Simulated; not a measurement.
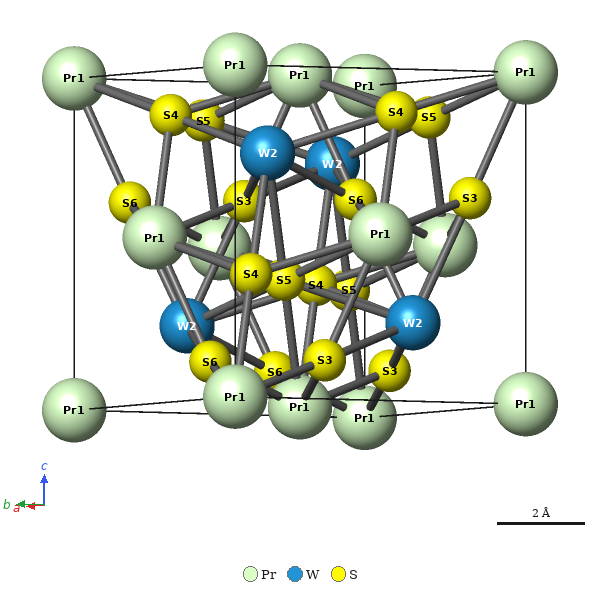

The input geometry of run A (ball-and-stick view of the cell 4 times as large as that of the calculation, set on its symmetry axes, seen at an oblique angle; atoms are numbered from 1 in the order of the input). An atom can appear more than once, as a periodic image.

## Mending a single-point calculation on PrWS₄

System: PrWS₄ (F-43m, 6 atoms in the cell).
Method of run A: DFT PBE, scalar-relativistic, plane waves, PAW; 4f electrons in the core of a trivalent norm-conserving potential.

The structure was made by a generator, so it may or may not be a known phase. Text and figures count atoms from 1; the logs count them from 0 in places.

## Input, run A
```yaml
crystal:
  lattice:
    - [0.0, 3.8554607045, 3.8554607045]
    - [3.8554607045, 0.0, 3.8554607045]
    - [3.8554607045, 3.8554607045, 0.0]
  atoms:
    - { symbol: Pr, position: [0.0, 0.0, 0.0], spin: 0.17 }
    - { symbol: W, position: [0.75, 0.75, 0.75], spin: 2.99 }
    - { symbol: S, position: [0.3767026875, 0.3767026875, 0.8698919376] }
    - { symbol: S, position: [0.3767026875, 0.8698919376, 0.3767026875] }
    - { symbol: S, position: [0.3767026875, 0.3767026875, 0.3767026875] }
    - { symbol: S, position: [0.8698919376, 0.3767026875, 0.3767026875] }
basis:
  ecutwfc: 660
kpoints:
  mp_grid: { grid: [8, 8, 8] }
  band_path:
    path:
      - [[0.0, 0.0, 0.0], [-0.5, -0.5, 0.0], [-0.375, -0.375, 0.25]]
      - [[-0.375, 0.0, 0.375], [0.0, 0.0, 0.0], [0.0, 0.0, 0.5], [-0.5, -0.25, 0.25], [-0.5, -0.5, 0.0]]
    npoints: 14
hamiltonian:
  xc: pbe
  pseudopotentials:
    kind: paw
    paw: { Pr: "pseudopotentials/pbe/nc/lanthanide_3plus/Pr.nc.paw" }
scf:
  occupations: { method: gaussian, width: 0.1 }
  n_extra_bands: 15
output:
  forces: true
  stress: true
  eigenvalues: true
  populations: true
  dos: { projected: true, de: 0.02, nscf_kmesh: { grid: [10, 10, 10] } }
  bader: true
magnetization:
  spin_polarized: true
checkpoint:
  read: start.run
  write: ck
  compress: false
  write_wavefunctions: false
  write_every: 100000
```

Launched with:
```bash
dft run input.yaml --threads 1 --pin off --max-ram 2560MiB --backend cpu --events-out ev --progress --plain --runs-dir out
```

Hardware: 1 thread of Intel Xeon @ 2.70GHz, 189 GiB of memory available, shared host.

## Output (run A)
```
Error: output.bader: true with hamiltonian.pseudopotentials: <unaugmented record beside PAW files> — this reads the all-electron partial waves of every species, and a norm-conserving record has none; drop the request, or put every species on PAW files
```

What went wrong, and how is the input to be mended?

Answer. The program refused the input: “output.bader: true with hamiltonian.pseudopotentials: <unaugmented record beside PAW files> — this reads the all-electron partial waves of every species, and a norm-conserving record has none; drop the request, or put every species on PAW files”

A run of the same system that converges differs from this input as follows (lines with − go, lines with + come):
```diff
-  band_path:
-    path:
-      - [[0.0, 0.0, 0.0], [-0.5, -0.5, 0.0], [-0.375, -0.375, 0.25]]
-      - [[-0.375, 0.0, 0.375], [0.0, 0.0, 0.0], [0.0, 0.0, 0.5], [-0.5, -0.25, 0.25], [-0.5, -0.5, 0.0]]
-    npoints: 14
-  bader: true
+  bader: false
+  write_density: true
+  write_potential: true
+  elf: true
+  volumetric_format: npy
```

## Output, shortened to warnings, some set-up lines, iterations and results (run B)
```
Warning: checkpoint.read: spin seed differs: saved 22cf6bee057e…, current 4167edc5f1b4…; the loaded state replaces the seed-built initial guess (but the starting_ns of a DFT+U solve that opens without the state's occupation matrices), so the run may converge into the producing seed's basin, or, where the symmetry group that follows from this deck's starting moments and starting_ns does not hold …
Basis set: ecut = 660 eV, 4477 PW (Γ), exchange–correlation on 96×96×96 points (8 copies of the dense FFT grid, shifted against one another)
Symmetry: 24 space group operations
k-points: 29 of 512 (time reversal used)
Initial density: read from a saved state, or passed on in memory by an earlier SCF of this step, an earlier step, the calling program or the single point that the run made first
[...]
SCF iter   1: F=—  HF=-14990.761850 eV  |F-HF|=—  |Δ(HF+E_count)|=         —  Δρ=1.31e-6 (↑1.31e-6 ↓1.03e-6)  dr2=6.34e-9  dr2_m=6.26e-11  M=3.802 μB ∫|m|=3.882 μB  β_m=0.30  …
SCF iter   2: F=—  HF=-14990.761773 eV  |F-HF|=—  |Δ(HF+E_count)|=   7.65e-5  Δρ=3.71e-7 (↑3.71e-7 ↓3.27e-7)  dr2=6.38e-10  dr2_m=4.33e-12  M=3.802 μB ∫|m|=3.882 μB  β_m=0.27 …
SCF iter   3: F=-14990.761773 eV  HF=-14990.761773 eV  |F-HF|=2.00e-10  |Δ(HF+E_count)|=  5.64e-11  Δρ=2.81e-7 (↑2.81e-7 ↓2.28e-7)  dr2=2.95e-10  dr2_m=3.18e-12  M=3.802 μB …
SCF 1 converged in 3 iterations: F = -14990.761773 eV  dr2 = 2.95e-10
NSCF: frozen V_eff on 47 k-points
SCF converged after 3 iterations
Magnetization: 3.8021 μB (26.4010 up, 22.5990 down)
Absolute magnetization: 3.8816 μB (∫|ρ↑−ρ↓|, with the PAW one-centre terms)
Spin contamination: 0.2193 ħ² per cell (⟨S²⟩ above its minimum at these occupations)
Per-site moments (μB) at R_I (Å): [(0.15157688414433984, 1.3203366421134095), (2.720472049707095, 1.317070852759539), (0.032148864460344206, 1.1092484579363004), (0.032148864460344054, 1.1092484579363004), (0.032148864460344, 1.1092484579363004), (0.03214886446034396, 1.1092484579363004)]
Free energy (F): -14990.761773 eV
Harris-Foulkes:  -14990.761773 eV  (|F-HF|=2.00e-10)
Internal energy: -14990.729497 eV  (E = F + TS)
E sigma→0 (E₀):  -14990.745635 eV
Entropy (-TS):   -0.032276 eV (-5.379 meV/atom)
Fermi energy:    11.991017 eV
--- Per-component energies (eV) ---
  E_band       = -165.200503
  E_kinetic    = 1100.503936
  E_local      = -1563.688965  (includes V_loc(G=0)·N_el)
  E_nonlocal   = 185.310115
  E_hartree    = 507.815019
  E_xc         = -883.910911
  E_vxc        = -757.112225  (∫ρ·V_xc dr)
  E_paw        = -10964.208819  (= ΣΔE_a)
  E_vpaw       = -145.843803  (= ΣTr[D̂ρ^β])
  E_aug_tail   = -0.000009  (compensation charges beyond the density's cutoff)
  E_ewald      = -3372.549863
  E_smearing   = -0.032276  (= −TS)
  E_closure    = -0.000000  (closes the sum)
  Σ components = -14990.761773   (vs F -14990.761773, Δ=0.00e0)
--- Forces (eV/Å), atoms counted from 1 ---
  atom   1  Pr     0.00000000    -0.00000000    -0.00000000
  atom   2  W      0.00000000    -0.00000000    -0.00000000
  atom   3  S     -0.00241723    -0.00241723     0.00241723
  atom   4  S     -0.00241723     0.00241723    -0.00241723
  atom   5  S      0.00241723     0.00241723     0.00241723
  atom   6  S      0.00241723    -0.00241723    -0.00241723
  max |Σ_I F_I| component: 1.24e-16 eV/Å
--- Stress (GPa, compression-positive) ---
        0.005776       0.000000       0.000000
       -0.000000       0.005776      -0.000000
        0.000000      -0.000000       0.005776
  P = ⅓ Tr σ = 0.0058 GPa (0.058 kbar)
--- Löwdin populations: 6 sites ---
  site symbol       q [e]    m [muB]
     0     Pr     10.7260     0.3230
     1      W     13.5455     3.2558
     2      S      6.0763     0.0341
     3      S      6.0763     0.0341
     4      S      6.0763     0.0341
     5      S      6.0763     0.0341
  spilling = 0.008640 (of n_electrons = 49.000000)
```

## The two runs side by side

| quantity | run A | run B |
| --- | --- | --- |
| outcome | refused | converged |
| free energy per atom (eV) | – | −2498.4603 |
| gap on the mesh (eV) | – | 0.00 |
| net moment of the cell (μB) | – | 3.80 |
| absolute moment of the cell (μB) | – | 3.88 |
| pressure (GPa) | – | 0.01 |
| volume per atom (Å³) | – | 19.10 |
| largest force (eV/Å) | – | 0.004 |
| irreducible k-points | – | 29 |
| plane waves at Γ | – | 4477 |

Notes on run B: Notes on the run: the state was not tested for a lower one. Spin–orbit coupling is left out, which matters for W.
